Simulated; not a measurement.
# Ca: phonon dispersion

Calcium (Ca, space group Fm3̄m, No. 225); a = 5.524 Å. The plot shows phonons computed with PBE from force constants that density-functional perturbation theory gave on 4 × 4 × 4 wavevectors (a plane-wave cutoff of 420 eV and 16 × 16 × 16 k-points), at the computed lattice constants. The density of states is smoothed a little.

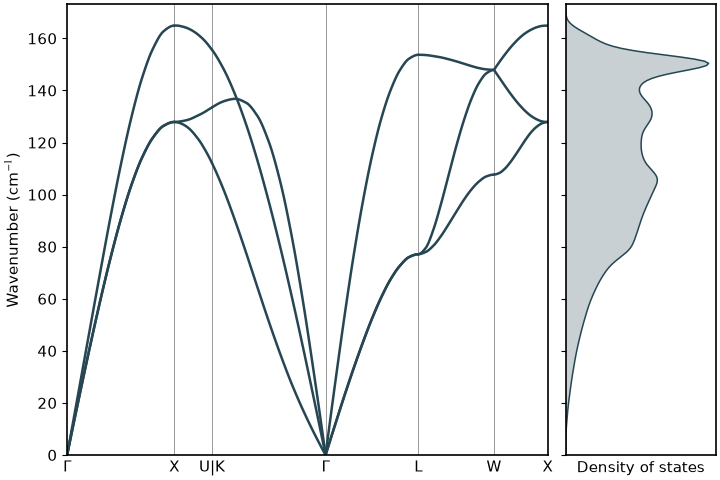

There is one atom in the primitive cell, so all three branches are acoustic. The top of the dispersion is 165 cm⁻¹, reached at X. Half of the modes lie below 113 cm⁻¹, and the density of states is highest near 150 cm⁻¹. Along Γ–X, for example, the two lowest branches coincide: they are the transverse acoustic pair, which reaches 128 cm⁻¹ at X. The slopes of the acoustic branches next to Γ give speeds of sound towards X of 3.3 km/s for the two transverse waves and 3.8 km/s for the longitudinal one.

Run time: 2.1 min on 4 threads of Arm Neoverse V2, shared host (DFPT phonons, PBE, Ca, 1 atom, k-mesh 16×16×16, cutoff 420 eV, q-mesh 4×4×4).
